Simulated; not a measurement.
## Geometry relaxation of AlCl$_{3}$

The run: geometry relaxation of AlCl$_{3}$. Method and program: RKS PBE0-D4/def2-TZVP.

Figures and captions count atoms from 1; the log counts them from 0 in places.

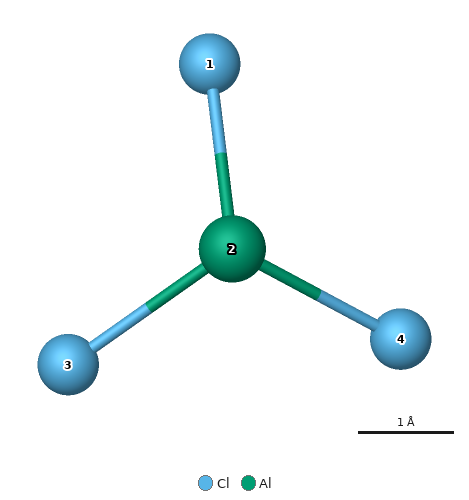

Figure 1. The structure as given in the input (ball-and-stick view, seen on its broad side; atoms are numbered from 1 in the order of the input). Sticks mark near contacts.

## Input file
```yaml
crystal:
  periodic: [false, false, false]
  atoms:
    - {symbol: Cl, position_ang: [1.831263, 1.020325, 0.374622]}
    - {symbol: Al, position_ang: [-0.027125, 0.022353, -0.091237]}
    - {symbol: Cl, position_ang: [0.242077, -2.114455, 0.076969]}
    - {symbol: Cl, position_ang: [-1.555945, 0.666180, 1.292578]}
basis:
  gaussian: {orbitals: def2-TZVP}
hamiltonian: {xc: pbe0, dispersion: d4}
relax: {f_tol: 0.005, max_steps: 200}
```

Machine: 4 threads of Intel Xeon, 31 GiB of memory available, shared host.

Command:
```bash
dft run in.yaml --threads 4 --pin off --events-out ev --progress --plain --max-ram 9574MiB
```

## Output
```
Functional definition: PBE0
  name "PBE0"
  cite "Adamo & Barone, J. Chem. Phys. 110, 6158 (1999) doi:10.1063/1.478522"
  cite "Perdew, Burke & Ernzerhof, Phys. Rev. Lett. 77, 3865 (1996) doi:10.1103/PhysRevLett.77.3865"
  parent pbe
  parameter a = 0.25
  parameter kappa = 0.804
  parameter beta = 0.06672455060314922
  exchange = (1 - a)*pbe_x(kappa = kappa, mu = beta*pi^2/3) + a*exact_x
  correlation = pbe_c(beta = beta)
1083 factors; their error is unknown
mean field evaluation 1: about -44154.1013 eV, gradient 2.3e1 eV
mean field evaluation 2: about -44153.5181 eV, gradient 3.0e1 eV
mean field evaluation 4: about -44155.5715 eV, gradient 8.9e-1 eV
mean field evaluation 8: about -44155.7003 eV, gradient 1.4e-1 eV
mean field -44155.70032984 eV, -1622.6920573131 hartree, gradient 1.4e-5 eV, S^2 0.000000; 0 other end points of the search recorded, 0 dependent functions left out
the calculation of the forces begins
reference -44155.70035743 eV, -1622.6920583267 hartree; 32, 32 occupied and 116, 116 virtual orbitals, 1083 factors
relax step   1: F+E_penalty+E_count = -44155.82367568 eV  Δ(F+E_penalty+E_count) = +0.000e0 eV  max|allowed force component| = 3.013e0 eV/Å  Δτ_max = 0.0000 Å  (24 SCF iters, accepted)
these checks for a lower state are left out or cut short: starts, cluster_reference, orbital_swaps, neighbouring_geometries, increment
1083 factors; their error is unknown
mean field evaluation 16: about -44155.9573 eV, gradient 8.8e0 eV
mean field -44156.29804682 eV, -1622.7140230070 hartree, gradient 5.8e-5 eV, S^2 0.000000; 0 other end points of the search recorded, 0 dependent functions left out
the calculation of the forces begins
reference -44156.29807459 eV, -1622.7140240274 hartree; 32, 32 occupied and 116, 116 virtual orbitals, 1083 factors
relax step   2: F+E_penalty+E_count = -44156.41995276 eV  Δ(F+E_penalty+E_count) = -5.963e-1 eV  max|allowed force component| = 1.702e0 eV/Å  Δτ_max = 0.1948 Å  (31 SCF iters, accepted)
these checks for a lower state are left out or cut short: starts, cluster_reference, orbital_swaps, neighbouring_geometries, increment
1083 factors; their error is unknown
mean field -44156.60588531 eV, -1622.7253358626 hartree, gradient 4.3e-5 eV, S^2 0.000000; 0 other end points of the search recorded, 0 dependent functions left out
the calculation of the forces begins
reference -44156.60591312 eV, -1622.7253368847 hartree; 32, 32 occupied and 116, 116 virtual orbitals, 1083 factors
relax step   3: F+E_penalty+E_count = -44156.72670057 eV  Δ(F+E_penalty+E_count) = -3.067e-1 eV  max|allowed force component| = 6.616e-1 eV/Å  Δτ_max = 0.2000 Å  (30 SCF iters, accepted)
these checks for a lower state are left out or cut short: starts, cluster_reference, orbital_swaps, neighbouring_geometries, increment
1083 factors; their error is unknown
mean field evaluation 32: about -44156.6766 eV, gradient 2.0e-4 eV
mean field -44156.67662951 eV, -1622.7279356640 hartree, gradient 1.7e-5 eV, S^2 0.000000; 0 other end points of the search recorded, 0 dependent functions left out
the calculation of the forces begins
reference -44156.67665730 eV, -1622.7279366853 hartree; 32, 32 occupied and 116, 116 virtual orbitals, 1083 factors
relax step   4: F+E_penalty+E_count = -44156.79815498 eV  Δ(F+E_penalty+E_count) = -7.145e-2 eV  max|allowed force component| = 2.335e-2 eV/Å  Δτ_max = 0.1400 Å  (27 SCF iters, accepted)
these checks for a lower state are left out or cut short: starts, cluster_reference, orbital_swaps, neighbouring_geometries, increment
1083 factors; their error is unknown
mean field -44156.67678357 eV, -1622.7279413255 hartree, gradient 4.1e-5 eV, S^2 0.000000; 0 other end points of the search recorded, 0 dependent functions left out
the calculation of the forces begins
reference -44156.67681136 eV, -1622.7279423470 hartree; 32, 32 occupied and 116, 116 virtual orbitals, 1083 factors
relax step   5: F+E_penalty+E_count = -44156.79826827 eV  Δ(F+E_penalty+E_count) = -1.133e-4 eV  max|allowed force component| = 5.448e-4 eV/Å  Δτ_max = 0.0057 Å  (25 SCF iters, accepted)
```

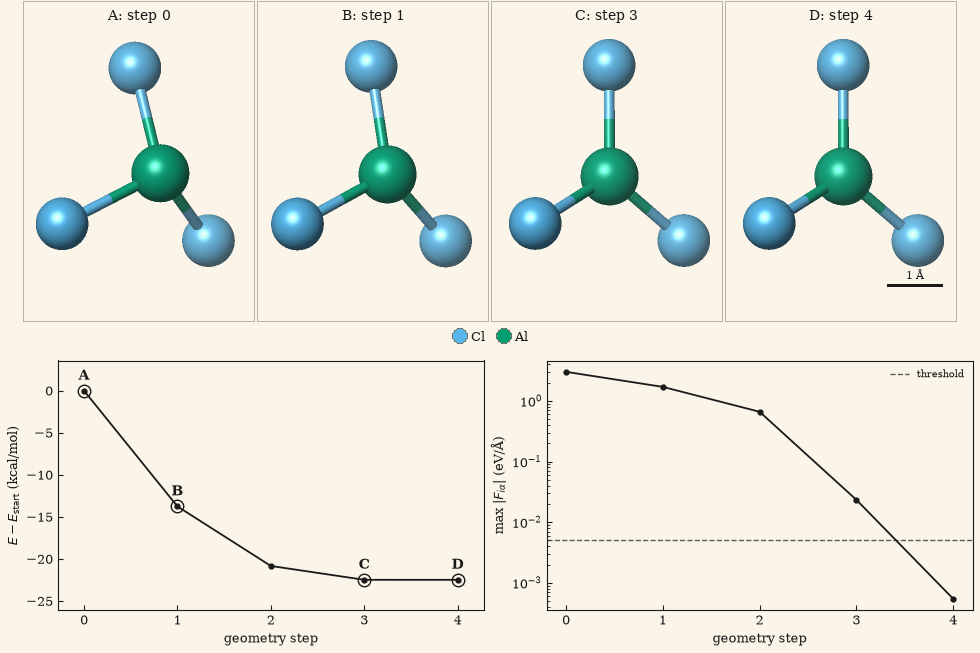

Figure 2. Frames of the relaxation (ball-and-stick view, seen at a tilt) above the curves, on which the letters mark them (the first geometry is step 0 here and step 1 in the log).

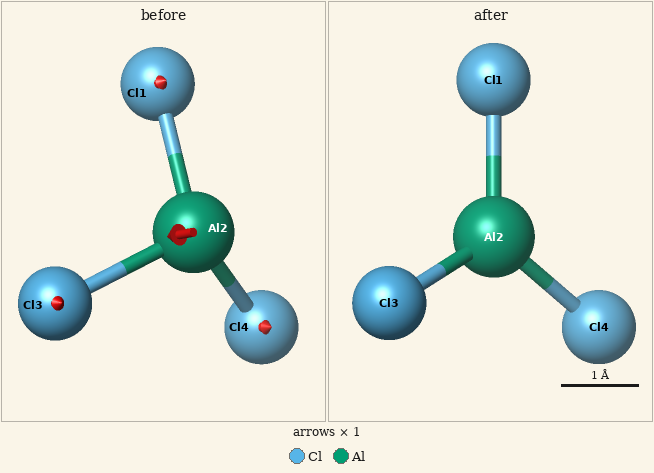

Figure 3. Before (left) and after (right) the relaxation, at one scale (ball-and-stick view, seen at a tilt). The red arrows give the displacements, at true length. Over 4 geometry steps the energy falls by 22.5 kcal/mol. The largest force component goes from 3 to 0.00055 eV/Å. The atom that moves furthest after the best rigid fit is Al2 (0.54 Å). Largest moves by element: Al 0.54 Å, Cl 0.18 Å. Distances before and after: Al2–Cl3 2.160 → 2.069 Å. Among the angles that change: Cl1–Al2–Cl3 109.4° → 120.0°. (Atoms are counted from 1 in the order of the input.)

```
1083 factors; their error is unknown
mean field -44156.67678357 eV, -1622.7279413255 hartree, gradient 4.1e-5 eV, S^2 0.000000; 1 other end points of the search recorded, 0 dependent functions left out
the calculation of the forces begins
reference -44156.67681136 eV, -1622.7279423470 hartree; 32, 32 occupied and 116, 116 virtual orbitals, 1083 factors
Total energy: -44156.79829607 eV, -1622.7324068276 hartree
Atom 0 at     1.807772     1.080085     0.203223 Å, force     0.000036     0.000115    -0.000210 eV/Å
Atom 1 at     0.122508    -0.101378     0.413098 Å, force     0.000513     0.000056     0.000545 eV/Å
Atom 2 at     0.193241    -2.104505    -0.099128 Å, force    -0.000035    -0.000441    -0.000326 eV/Å
Atom 3 at    -1.633250     0.720201     1.135739 Å, force    -0.000514     0.000269    -0.000009 eV/Å
Dipole moment:    -0.000089     0.000011    -0.000151 e Å
```

## Trajectory as extended XYZ (Å, eV, eV/Å), 5 frames, from step=1 to step=5
```
4
Properties=species:S:1:pos:R:3:forces:R:3 step=1 energy=-44155.82368
Cl    1.8313    1.0203    0.3746   -1.0068  -0.2506  -0.9159
Al   -0.0271    0.0224   -0.0912    0.8937  -0.7393   3.0130
Cl    0.2421   -2.1145    0.0770   -0.3279   1.0895  -0.7886
Cl   -1.5559    0.6662    1.2926    0.4411  -0.0996  -1.3085
4
Properties=species:S:1:pos:R:3:forces:R:3 step=2 energy=-44156.41995
Cl    1.8337    1.0495    0.3115   -0.6038  -0.1660  -0.5132
Al    0.0268   -0.0222    0.0905    0.5052  -0.4176   1.7024
Cl    0.2249   -2.1238    0.0102   -0.1868   0.6569  -0.4350
Cl   -1.5952    0.6910    1.2407    0.2854  -0.0733  -0.7542
4
Properties=species:S:1:pos:R:3:forces:R:3 step=3 energy=-44156.72670
Cl    1.8310    1.0758    0.2473   -0.3502  -0.1455  -0.1850
Al    0.0822   -0.0680    0.2772    0.1963  -0.1623   0.6616
Cl    0.2071   -2.1273   -0.0568   -0.0773   0.3925  -0.1340
Cl   -1.6300    0.7138    1.1852    0.2312  -0.0847  -0.3426
4
Properties=species:S:1:pos:R:3:forces:R:3 step=4 energy=-44156.79815
Cl    1.8077    1.0792    0.2051    0.0094   0.0101  -0.0092
Al    0.1210   -0.1001    0.4078    0.0068  -0.0058   0.0234
Cl    0.1937   -2.1042   -0.0972   -0.0017  -0.0120  -0.0114
Cl   -1.6321    0.7195    1.1372   -0.0145   0.0077  -0.0027
4
Properties=species:S:1:pos:R:3:forces:R:3 step=5 energy=-44156.79827
Cl    1.8078    1.0801    0.2032    0.0000   0.0001  -0.0002
Al    0.1225   -0.1014    0.4131    0.0005   0.0001   0.0005
Cl    0.1932   -2.1045   -0.0991    0.0000  -0.0004  -0.0003
Cl   -1.6333    0.7202    1.1357   -0.0005   0.0003   0.0000
```

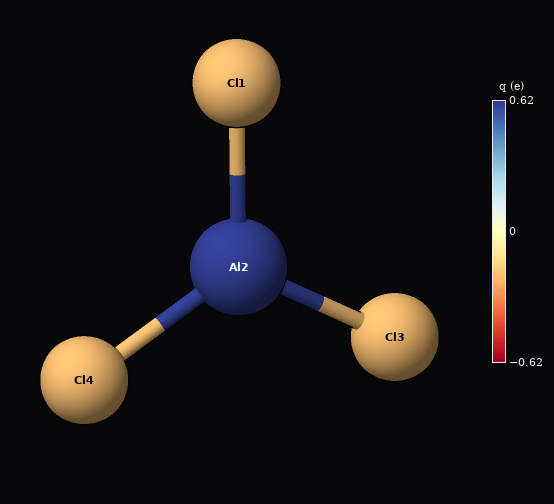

Figure 4. Mulliken charges, as the colour of each atom (ball-and-stick view, seen at an oblique angle; atoms are numbered from 1 in the order of the input; Mulliken charges depend strongly on the basis). By element: Cl −0.20 and Al +0.59 e.

## Summary

| quantity | value |
| --- | --- |
| outcome | converged |
| total energy | −44156.7983 eV |
| mean-field energy | −44156.6768 eV |
| dispersion energy | −0.1215 eV |
| SCF solution under orbital rotations | stable |
| largest force (length of the vector) at the end | 0.001 eV/Å |
| dipole moment | 0.00 D |
| wall time | 6.5 s (CPU time 23 s) |
| peak memory | 0.48 GiB |
